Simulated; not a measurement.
**LuRu3B2 (LuB2Ru3-type): how the settings move a single-point run**

How sensitive is a single-point run of LuRu3B2 (LuB2Ru3-type) to its settings? A reference run comes first, then three runs with altered input.

Program: an electronic-structure code. Level of theory: reference: DFT PBE, scalar-relativistic, plane waves, PAW. These are calculated values, not measurements.

**1. The system as given**

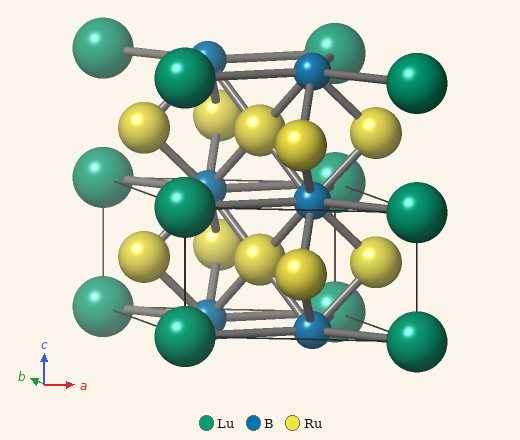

The starting structure, seen slightly off an axis (lutetium teal, boron blue, ruthenium yellow). 1×1×2 cells are drawn. Atoms on the faces are drawn again on the opposite ones.

As a file:

```cif
data_structure
_symmetry_space_group_name_H-M 'P6/mmm'
_symmetry_Int_Tables_number 191
_cell_length_a 5.4390
_cell_length_b 5.4390
_cell_length_c 3.0160
_cell_angle_alpha 90.000
_cell_angle_beta 90.000
_cell_angle_gamma 120.000
_cell_volume 77.27
loop_
_atom_site_label
_atom_site_type_symbol
_atom_site_symmetry_multiplicity
_atom_site_Wyckoff_symbol
_atom_site_fract_x
_atom_site_fract_y
_atom_site_fract_z
_atom_site_occupancy
Lu1 Lu 1 a 0.00000 0.00000 0.00000 1
B1 B 2 c 0.33333 0.66667 0.00000 1
Ru1 Ru 3 g 0.50000 0.00000 0.50000 1
```

**2. Baseline**

The input, input.yaml:

```yaml
crystal:
  lattice:
    - [5.4389979525, 0.0, 0.0]
    - [-2.7194989762, 4.710310398, 0.0]
    - [0.0, 0.0, 3.015999386]
  atoms:
    - { symbol: Lu, position: [0.0, 0.0, 0.0] }
    - { symbol: B, position: [0.3333333333, 0.6666666667, 0.0] }
    - { symbol: B, position: [0.6666666667, 0.3333333333, 0.0] }
    - { symbol: Ru, position: [0.5, 0.0, 0.5] }
    - { symbol: Ru, position: [0.5, 0.5, 0.5] }
    - { symbol: Ru, position: [0.0, 0.5, 0.5] }
basis:
  ecutwfc: 420
  ecutrho_ratio: 4
kpoints:
  mp_grid: { grid: [6, 6, 8] }
hamiltonian:
  xc: pbe
scf:
  occupations: { method: gaussian, width: 0.05 }
output:
  forces: true
  stress: true
  eigenvalues: true
```

Started as:

```
$ dft run input.yaml --threads 8 --pin off --max-ram 12288MiB --backend cpu --events-out ev --progress --plain --runs-dir out
```

From the output:

```text
[...]
Basis set: ecut = 420 eV, 1517 PW (Γ), exchange–correlation on 80×80×48 points (8 copies of the dense FFT grid, shifted against one another)
[...]
k-points: 35 of 288
[...]
SCF iter   1: F=—  HF=-32683.048003 eV  |F-HF|=—  |Δ(HF+E_count)|=         —  Δρ=3.13e-3  dr2=3.34e-3  ethr=1.77e-3  ⟨swp⟩=5.9  Hψ=6885  notcnv=0  defer=5
preconditioner: auto → Kerker (q_TF=auto, 2.738 Å⁻¹)  [metal: Δε(μ)=0.007 eV  Ē_g=9.291 eV  σ=0.050 eV  W_gap=0.08  n_scr=32 (ndim 8)  ℏωp=30.8 eV  f_vac=0.000  D(μ)=4.42/eV (n_scr^D=44)]
SCF iter   2: F=—  HF=-32683.041065 eV  |F-HF|=—  |Δ(HF+E_count)|=   6.94e-3  Δρ=1.75e-3  dr2=1.34e-3  ethr=4.23e-6  ⟨swp⟩=3.1  Hψ=4827  notcnv=0  defer=45
[...]
SCF iter   6: F=—  HF=-32683.040858 eV  |F-HF|=—  |Δ(HF+E_count)|=   9.99e-7  Δρ=4.44e-5  dr2=5.77e-7  ethr=1.78e-8  ⟨swp⟩=2.1  Hψ=2621  notcnv=0  defer=45
SCF iter   7: F=-32683.040858 eV  HF=-32683.040858 eV  |F-HF|=4.80e-9  |Δ(HF+E_count)|=   3.66e-8  Δρ=5.69e-6  dr2=1.51e-8  ethr=1.27e-10  ⟨swp⟩=10.4  Hψ=12006  notcnv=0
[...]
SCF converged after 7 iterations
Free energy (F): -32683.040858 eV
[...]
E sigma→0 (E₀):  -32683.038109 eV
[...]
Fermi energy:    19.131503 eV
[...]
  P = ⅓ Tr σ = 3.0145 GPa (30.145 kbar)
[...]
```

Wall time 1.3 s (8 threads of Arm Neoverse V2, shared host); peak memory 0.55 GiB.

**3. Changing settings: mixing.algorithm anderson, mixing.beta 0.5, mixing.ndim 2**

The input, input.yaml:

```yaml
crystal:
  lattice:
    - [5.446531590506, -2.89074642284e-11, -1.392075766971e-19]
    - [-2.723265795228, 4.716834719907, 6.960378834792e-20]
    - [-7.719252140036e-20, -6.250574763319e-34, 3.007661700604]
  atoms:
    - { symbol: Lu, position: [-1.684218583429e-36, -1.160609796869e-35, 7.877292231701e-52] }
    - { symbol: B, position: [0.3333333333333, 0.6666666666667, 1.23252161772e-34] }
    - { symbol: B, position: [0.6666666666667, 0.3333333333333, -1.293984181385e-34] }
    - { symbol: Ru, position: [0.5, 4.349572946295e-32, 0.5] }
    - { symbol: Ru, position: [0.5, 0.5, 0.5] }
    - { symbol: Ru, position: [-2.774848922311e-17, 0.5, 0.5] }
basis:
  ecutwfc: 420
  ecutrho_ratio: 4
kpoints:
  mp_grid: { grid: [6, 6, 8] }
hamiltonian:
  xc: pbe
scf:
  occupations: { method: gaussian, width: 0.05 }
  mixing: { algorithm: anderson, beta: 0.5, ndim: 2 }
output:
  forces: true
  stress: true
```

Started as:

```
$ dft run input.yaml --threads 8 --pin off --max-ram 12288MiB --backend cpu --events-out ev --progress --plain --runs-dir out
```

Output (excerpt; [...] marks lines left out):

```text
Warning: RAYON_NUM_THREADS=8 ignored (pool sized by the plan → 8); use --threads N
[...]
Pseudopotentials: kind: paw
Pseudopotential: Lu, paw, valence charge 25, recommended cutoff 420 eV (normal), Lu.paw
Pseudopotential: B, paw, valence charge 3, recommended cutoff 420 eV (normal), B.paw
Pseudopotential: Ru, paw, valence charge 16, recommended cutoff 420 eV (normal), Ru.paw
Functional definition: PBE
[...]
Crystal: 6 atoms, lattice volume = 77.268 Å³
Basis set: ecut = 420 eV, 1517 PW (Γ), exchange–correlation on 80×80×48 points (8 copies of the dense FFT grid, shifted against one another)
Bands: 47, of which v1, the nominal top of the filled ones, is band 40 counted from 1 (39 counted from 0)
Symmetry: 24 space group operations
Space group: P6/mmm (ITA 191), of the structure as read, at distance tolerance 4.3e-5 Å
k-points: 35 of 288
[...]
SCF iter   1: F=—  HF=-32683.049040 eV  |F-HF|=—  |Δ(HF+E_count)|=         —  Δρ=3.12e-3  dr2=3.37e-3  ethr=1.77e-3  ⟨swp⟩=6.1  Hψ=6744  notcnv=0  defer=5
[...]
SCF iter  14: F=-32683.041628 eV  HF=-32683.041628 eV  |F-HF|=2.96e-8  |Δ(HF+E_count)|=   3.82e-8  Δρ=9.65e-6  dr2=7.21e-8  ethr=1.27e-10  ⟨swp⟩=5.7  Hψ=7557  notcnv=0
[...]
SCF converged after 14 iterations
Stability not checked: this state was not tested for a lower state beside it, because the mixer in use, unlike msr1, does not test its closes by its own steps (another_mixer; see scf.mixing.algorithm and scf.lower_state_search)
Free energy (F): -32683.041628 eV
[...]
E sigma→0 (E₀):  -32683.038941 eV
Entropy (-TS):   -0.005374 eV (-0.896 meV/atom)
Fermi energy:    19.128312 eV
[...]
--- Forces (eV/Å), atoms counted from 1 ---
  atom   1  Lu     0.00000000    -0.00000000     0.00000000
  atom   2  B     -0.00000000     0.00000000     0.00000000
  atom   3  B      0.00000000    -0.00000000    -0.00000000
  atom   4  Ru     0.00000000    -0.00000000     0.00000000
  atom   5  Ru     0.00000000     0.00000000     0.00000000
  atom   6  Ru     0.00000000     0.00000000     0.00000000
[...]
--- Stress (GPa, compression-positive) ---
        3.025150      -0.000000       0.000000
        0.000000       3.025150      -0.000000
       -0.000000      -0.000000       3.017854
  P = ⅓ Tr σ = 3.0227 GPa (30.227 kbar)
```

Run time: 1.7 s. Hardware: 8 threads of Arm Neoverse V2, shared host; peak memory 0.54 GiB.

Changing the mixing and cell hardly moves the energy: -0.1 meV/atom.

**4. Variant: ecutrho_ratio 12, occupations.method fermi_dirac, occupations.width 0.1**

The input, input.yaml:

```yaml
crystal:
  lattice:
    - [5.446531590506, -2.89074642284e-11, -1.392075766971e-19]
    - [-2.723265795228, 4.716834719907, 6.960378834792e-20]
    - [-7.719252140036e-20, -6.250574763319e-34, 3.007661700604]
  atoms:
    - { symbol: Lu, position: [-1.684218583429e-36, -1.160609796869e-35, 7.877292231701e-52] }
    - { symbol: B, position: [0.3333333333333, 0.6666666666667, 1.23252161772e-34] }
    - { symbol: B, position: [0.6666666666667, 0.3333333333333, -1.293984181385e-34] }
    - { symbol: Ru, position: [0.5, 4.349572946295e-32, 0.5] }
    - { symbol: Ru, position: [0.5, 0.5, 0.5] }
    - { symbol: Ru, position: [-2.774848922311e-17, 0.5, 0.5] }
basis:
  ecutwfc: 420
  ecutrho_ratio: 12
kpoints:
  mp_grid: { grid: [6, 6, 8] }
hamiltonian:
  xc: pbe
scf:
  occupations: { method: fermi_dirac, width: 0.1 }
output:
  forces: true
  stress: true
```

Started as:

```
$ dft run input.yaml --threads 8 --pin off --max-ram 12288MiB --backend cpu --events-out ev --progress --plain --runs-dir out
```

Output (excerpt; [...] marks lines left out):

```text
Warning: RAYON_NUM_THREADS=8 ignored (pool sized by the plan → 8); use --threads N
[...]
[... 5 set-up lines as earlier in the session ...]
[...]
Crystal: 6 atoms, lattice volume = 77.268 Å³
Basis set: ecut = 420 eV, 1517 PW (Γ), exchange–correlation on 128×128×72 points (8 copies of the dense FFT grid, shifted against one another)
Bands: 47, of which v1, the nominal top of the filled ones, is band 40 counted from 1 (39 counted from 0)
[... 2 set-up lines as earlier in the session ...]
k-points: 35 of 288
[...]
SCF iter   1: F=—  HF=-32683.116423 eV  |F-HF|=—  |Δ(HF+E_count)|=         —  Δρ=3.20e-3  dr2=3.30e-3  ethr=1.77e-3  ⟨swp⟩=5.9  Hψ=6653  notcnv=0
[...]
SCF iter   7: F=-32683.109154 eV  HF=-32683.109154 eV  |F-HF|=1.88e-9  |Δ(HF+E_count)|=   6.39e-8  Δρ=6.67e-6  dr2=2.07e-8  ethr=1.27e-10  ⟨swp⟩=6.6  Hψ=8807  notcnv=0
[...]
SCF converged after 7 iterations
Free energy (F): -32683.109154 eV
[...]
E sigma→0 (E₀):  -32683.040348 eV
Entropy (-TS):   -0.137612 eV (-22.935 meV/atom)
Fermi energy:    19.123929 eV
[...]
--- Forces (eV/Å), atoms counted from 1 ---
  atom   1  Lu     0.00000000     0.00000000     0.00000000
  atom   2  B     -0.00000000     0.00000000     0.00000000
  atom   3  B      0.00000000     0.00000000    -0.00000000
  atom   4  Ru     0.00000000    -0.00000000     0.00000000
  atom   5  Ru    -0.00000000    -0.00000000     0.00000000
  atom   6  Ru     0.00000000     0.00000000     0.00000000
[...]
--- Stress (GPa, compression-positive) ---
        3.265285       0.000000       0.000000
       -0.000000       3.265285      -0.000000
        0.000000      -0.000000       3.216318
  P = ⅓ Tr σ = 3.2490 GPa (32.490 kbar)
```

It took 1.2 s on 8 threads of Arm Neoverse V2, shared host; peak memory 0.66 GiB.

Changing the numerical grids, smearing and cell hardly moves the energy: -0.4 meV/atom.

**5. Variant: dispersion d3bj, occupations.width 0.01**

The input, input.yaml:

```yaml
crystal:
  lattice:
    - [5.446531590506, -2.89074642284e-11, -1.392075766971e-19]
    - [-2.723265795228, 4.716834719907, 6.960378834792e-20]
    - [-7.719252140036e-20, -6.250574763319e-34, 3.007661700604]
  atoms:
    - { symbol: Lu, position: [-1.684218583429e-36, -1.160609796869e-35, 7.877292231701e-52] }
    - { symbol: B, position: [0.3333333333333, 0.6666666666667, 1.23252161772e-34] }
    - { symbol: B, position: [0.6666666666667, 0.3333333333333, -1.293984181385e-34] }
    - { symbol: Ru, position: [0.5, 4.349572946295e-32, 0.5] }
    - { symbol: Ru, position: [0.5, 0.5, 0.5] }
    - { symbol: Ru, position: [-2.774848922311e-17, 0.5, 0.5] }
basis:
  ecutwfc: 420
  ecutrho_ratio: 4
kpoints:
  mp_grid: { grid: [6, 6, 8] }
hamiltonian:
  xc: pbe
  dispersion: d3bj
scf:
  occupations: { method: gaussian, width: 0.01 }
output:
  forces: true
  stress: true
```

Started as:

```
$ dft run input.yaml --threads 8 --pin off --max-ram 12288MiB --backend cpu --events-out ev --progress --plain --runs-dir out
```

Output (excerpt; [...] marks lines left out):

```text
Warning: RAYON_NUM_THREADS=8 ignored (pool sized by the plan → 8); use --threads N
[...]
[... 5 set-up lines as earlier in the session ...]
[...]
Crystal: 6 atoms, lattice volume = 77.268 Å³
Basis set: ecut = 420 eV, 1517 PW (Γ), exchange–correlation on 80×80×48 points (8 copies of the dense FFT grid, shifted against one another)
Bands: 47, of which v1, the nominal top of the filled ones, is band 40 counted from 1 (39 counted from 0)
[... 2 set-up lines as earlier in the session ...]
k-points: 35 of 288
[...]
SCF iter   1: F=—  HF=-32685.738952 eV  |F-HF|=—  |Δ(HF+E_count)|=         —  Δρ=3.21e-3  dr2=3.12e-3  ethr=1.77e-3  ⟨swp⟩=6.1  Hψ=6785  notcnv=0
[...]
SCF iter   7: F=-32685.731258 eV  HF=-32685.731258 eV  |F-HF|=4.05e-9  |Δ(HF+E_count)|=   1.06e-7  Δρ=6.70e-6  dr2=1.92e-8  ethr=1.27e-10  ⟨swp⟩=6.5  Hψ=8700  notcnv=0
[...]
SCF converged after 7 iterations
Free energy (F): -32685.731258 eV
[...]
E sigma→0 (E₀):  -32685.731068 eV
Entropy (-TS):   -0.000380 eV (-0.063 meV/atom)
Fermi energy:    19.130840 eV
[...]
--- Forces (eV/Å), atoms counted from 1 ---
  atom   1  Lu    -0.00000000    -0.00000000     0.00000000
  atom   2  B     -0.00000000     0.00000000     0.00000000
  atom   3  B      0.00000000    -0.00000000    -0.00000000
  atom   4  Ru     0.00000000     0.00000000     0.00000000
  atom   5  Ru     0.00000000    -0.00000000     0.00000000
  atom   6  Ru     0.00000000    -0.00000000     0.00000000
[...]
--- Stress (GPa, compression-positive) ---
       -2.691143       0.000000       0.000000
       -0.000000      -2.691143      -0.000000
       -0.000000      -0.000000      -2.868645
  P = ⅓ Tr σ = -2.7503 GPa (-27.503 kbar)
```

Wall time 1.2 s (8 threads of Arm Neoverse V2, shared host); peak memory 0.55 GiB.

The energy moves by -448.8 meV/atom, nearly all of it the dispersion term itself (-448.8 meV/atom); that offset belongs to the model and is no gain or loss of stability; the pressure goes from 3.0 to -2.8 GPa.

**6. All runs together**

| run | ending | energy change | pressure (GPa) | gap (eV) | force (eV/Å) | cycles | time |
| --- | --- | --- | --- | --- | --- | --- | --- |
| reference | converged | 0 | 3.0 | 0.00 | 0.00 | 7 | 1.3 s |
| 1: mixing.algorithm anderson, mixing.beta 0.5, mixing.ndim 2 | converged | -0.1 meV/atom (other cell) | 3.0 | 0.00 | 0.00 | 14 | 1.7 s |
| 2: ecutrho_ratio 12, occupations.method fermi_dirac, occupations.width 0.1 | converged | -0.4 meV/atom (σ→0) (other cell) | 3.2 | 0.00 | 0.00 | 7 | 1.2 s |
| 3: dispersion d3bj, occupations.width 0.01 | converged | -448.8 meV/atom (σ→0) (offset of the dispersion model) (other cell) | -2.8 | 0.00 | 0.00 | 7 | 1.2 s |

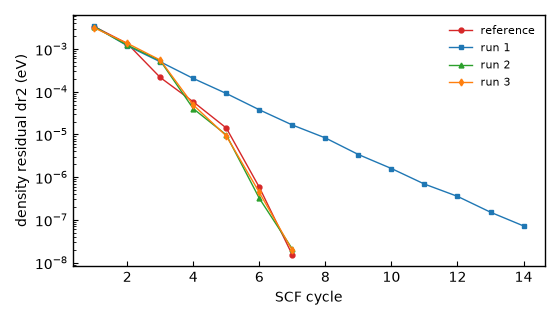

Residual by cycle in the longest SCF loop of each run; runs are numbered as in the table.

The pressure spans -2.8 to 3.2 GPa over the reference and the converged variants. The reference has no spin polarisation; with Ru present, a magnetic state may lie lower.
